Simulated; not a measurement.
## STM study: Al(100) (Fm-3m bulk, 4 atomic planes (those closer than 0.6 Å count as one), 6 Å) with one Rh in place of Al in a 2 × 2 cell

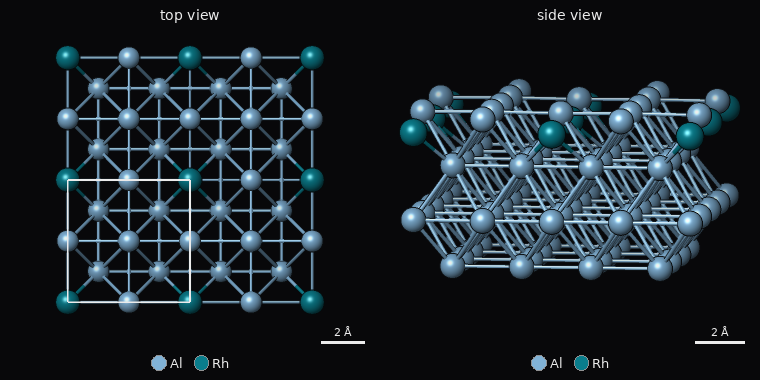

The relaxed structure from above and from the side.

All numbers here come from DFT PBE, scalar-relativistic, plane waves, PAW. Cutoff 420 eV, 10 × 10 k-points, Gaussian smearing 0.1 eV, dipole correction. The slab is a cut without reconstruction beyond its cell, at the source's lattice constants, with its lower half held fixed and the rest relaxed. The defects repeat every 5.7 Å and interact, so states at the Fermi level and the work function belong to this dense array. No spin polarisation; a magnetic state wasn't tried and may lie lower. The run warns that the functional's potential is rough in the thin density of the vacuum, where the tip is; weak contrasts and barriers may feel it. On this mesh the free atoms still feel up to 0.11 eV/Å.

Tersoff–Hamann simulation (s-wave tip); biases are sample biases. Bias windows are sharp sums over the levels of the k mesh.

```yaml
crystal:
  lattice:
    - [5.72468, 0.00000, 0.00000]
    - [0.00000, 5.72468, 0.00000]
    - [0.00000, 0.00000, 24.07194]
  atoms:
    - { symbol: Al, position: [0.25000, 0.25000, 0.37388] }
    - { symbol: Al, position: [0.25000, 0.75000, 0.37388] }
    - { symbol: Al, position: [0.75000, 0.25000, 0.37388] }
    - { symbol: Al, position: [0.75000, 0.75000, 0.37388] }
    - { symbol: Al, position: [0.00000, 0.00000, 0.45796] }
    - { symbol: Al, position: [0.00000, 0.50000, 0.45796] }
    - { symbol: Al, position: [0.50000, 0.00000, 0.45796] }
    - { symbol: Al, position: [0.50000, 0.50000, 0.45796] }
    - { symbol: Al, position: [0.25156, 0.25156, 0.54633] }
    - { symbol: Al, position: [0.25156, 0.74844, 0.54633] }
    - { symbol: Al, position: [0.74844, 0.25156, 0.54633] }
    - { symbol: Al, position: [0.74844, 0.74844, 0.54633] }
    - { symbol: Rh, position: [0.00000, 0.00000, 0.60770] }
    - { symbol: Al, position: [0.00000, 0.50000, 0.63176] }
    - { symbol: Al, position: [0.50000, 0.00000, 0.63176] }
    - { symbol: Al, position: [0.50000, 0.50000, 0.63287] }
```

The last single point, restarted from the relaxation's density, took 50 s on 2 threads of Intel(R) Xeon(R) Platinum 8259CL CPU @ 2.50GHz (Skylake/Cascade Lake), on a shared host, peak memory 1.2 GiB.

## 1. The defect in the image

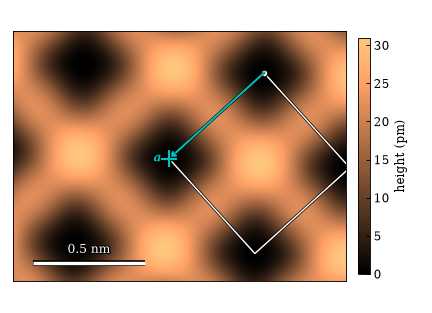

Constant-current image at a set point of 2.7 × 10⁻⁵ e/Å³, sample bias −1.00 V, of Al(100) (Fm-3m bulk, 4 atomic planes (those closer than 0.6 Å count as one), 6 Å) with one defect or adsorbate in every 2 × 2 cell; the cross marks its site, and a white outline, where drawn, is that cell.

**The feature is Rh in place of Al. How does it appear?**

Its site appears as a depression about 28 pm deep against the mean of the area farther than 3.2 Å from it. In the relaxed structure it lies 0.6 Å under the topmost atom. The brightest spots lie over the top Al atoms away from the dopant, with weaker maxima over the top Al atoms next to the dopant; the darkest points are over the Rh dopant.

## 2. One image

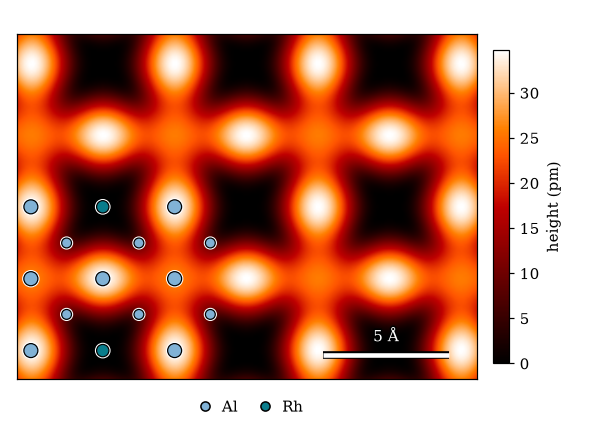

Constant-current image at a set point of 1.4 × 10⁻⁴ e/Å³ of this surface, sample bias −0.50 V. The atoms seen from above are drawn over one corner (deeper ones smaller).

**What lies under the maxima and minima of this image?**

The brightest spots lie over the top Al atoms next to the dopant, with weaker maxima over the top Al atoms away from the dopant; the darkest points are over the Rh dopant. The corrugation is 35 pm at a mean tip height of 3.0 Å.

## 3. Approach curves

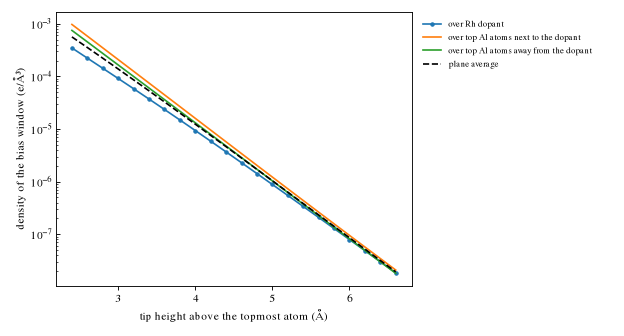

Approach curves over this surface at a sample bias of −0.50 V.

**How fast does the current decay, and what apparent barrier height does that imply?**

Near 4 Å the plane average falls as exp(−2.45 z/Å), a factor of 12 per ångström, which gives an apparent barrier of 5.7 eV (0.952 eV Å² times the slope squared). The vacuum level lies 4.39 eV above zero bias. The apparent barrier is above 4.39 eV. At 4 Å the 0.25 eV of states nearest the highest filled state carry 55 % of the density. The value exceeds even the 4.89 eV between the vacuum level and the deepest states of the window, so their depth alone doesn't explain it. States away from the zone centre decay faster, since their momentum along the surface adds to the barrier, and that may account for the rest.

## 4. States by depth

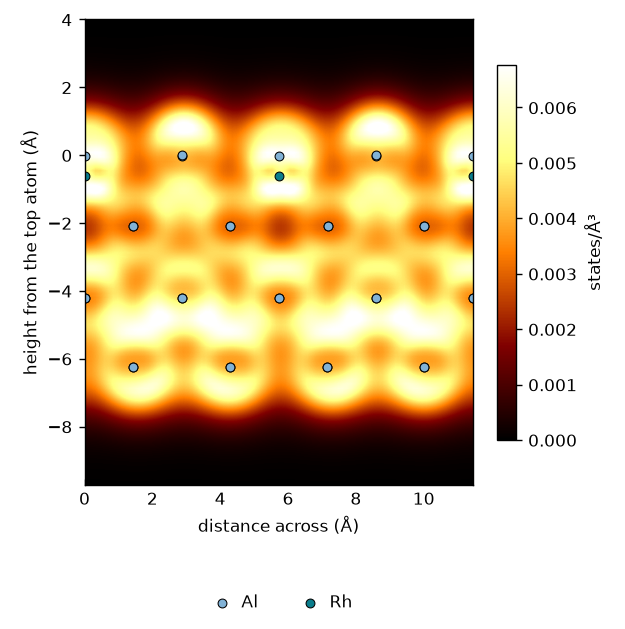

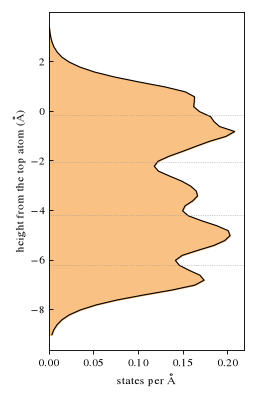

Density of all states between 0.00 and +0.25 eV (zero: the Fermi level) of this surface: side view, averaged along the second cell vector, and the full density summed over planes, the part near the nuclei included (dotted lines mark the atomic planes).

The first picture shows the smooth PAW orbitals' density alone; the shares below count all of it.

**How is this energy window spread over the atomic planes?**

The window holds 1.5 states per cell. Shares by plane (space cut midway between planes), top to bottom: Al3Rh 30 %, Al (4 atoms) 18 %, Al (4 atoms) 24 %, Al (4 atoms) 27 %; the outer planes' shares include the vacuum, and density in a gap between layers is shared out between the planes on either side.

## 5. Bias series

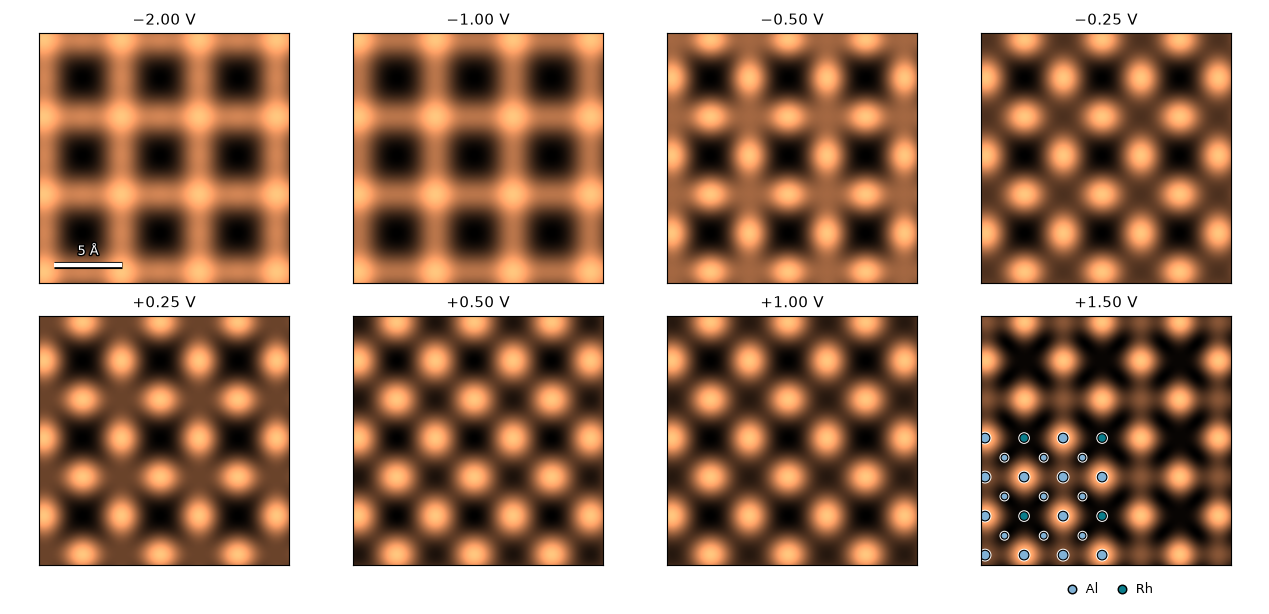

Constant-height images of this surface at 8 sample biases, each on its own colour scale; the last has the atoms seen from above drawn over one corner (deeper ones smaller).

**How do the images change with bias?**

```tsv
bias	height (Å)	bright/dark	brightest over
−2.00 V	4.5	1.6	top Al atoms away from the dopant
−1.00 V	4.5	1.9	top Al atoms away from the dopant
−0.50 V	4.5	1.5	top Al atoms next to the dopant
−0.25 V	4.5	1.8	top Al atoms next to the dopant
+0.25 V	4.5	1.6	top Al atoms next to the dopant
+0.50 V	4.5	2.4	top Al atoms next to the dopant
+1.00 V	4.5	2.2	top Al atoms next to the dopant
+1.50 V	4.5	1.5	top Al atoms next to the dopant
```

The slab has states at the Fermi level, so this model gives a current down to small biases. Its work function (top face) is 4.39 eV.
